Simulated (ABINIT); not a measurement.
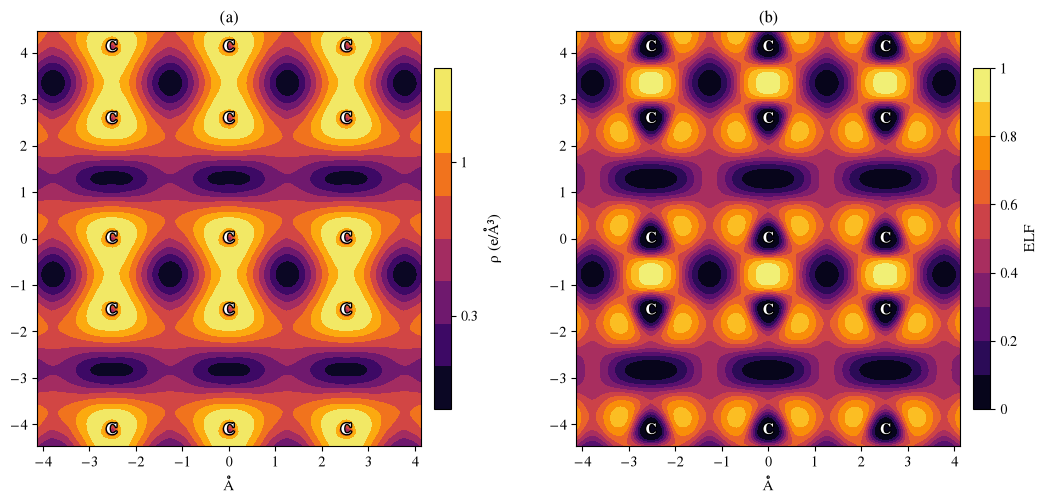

The picture shows: C. (a) valence pseudo-density; (b) electron localisation function on the (100) plane of the conventional cell.

Space group P6₃/mmc; computed pressure about 3 GPa in this cell.

Theory: ABINIT 10.8.3, Kohn-Sham DFT of a periodic cell, PBE, unnamed-code NC PBE.

The density is the valence pseudo-density of a pseudopotential calculation; it isn't the true density close to the nuclei.

**Read the bonding off the picture.**

- The plane passes through C nuclei.
- Atoms just off the plane (C, 0.7 Å away) can leave unmarked features too.
- C–C (1.54 Å): ρ is about 1.6 e/Å³ halfway; the ELF peaks at about 0.95 between the atoms; a covalent bond.
- Between the atoms the lowest density in this plane is 0.14 e/Å³.

**Metal or insulator at this level of theory?**

It is gapped, with a Kohn–Sham gap of 3.4 eV on the k-point mesh, an upper bound to the gap of this method.

Run time: a run of the PBE single point behind this (4 atoms in its input) needed 35 s of wall time on one thread of Arm Neoverse V1. Launch command: `abinit run.abi > log 2>&1`. The host was shared with other jobs.
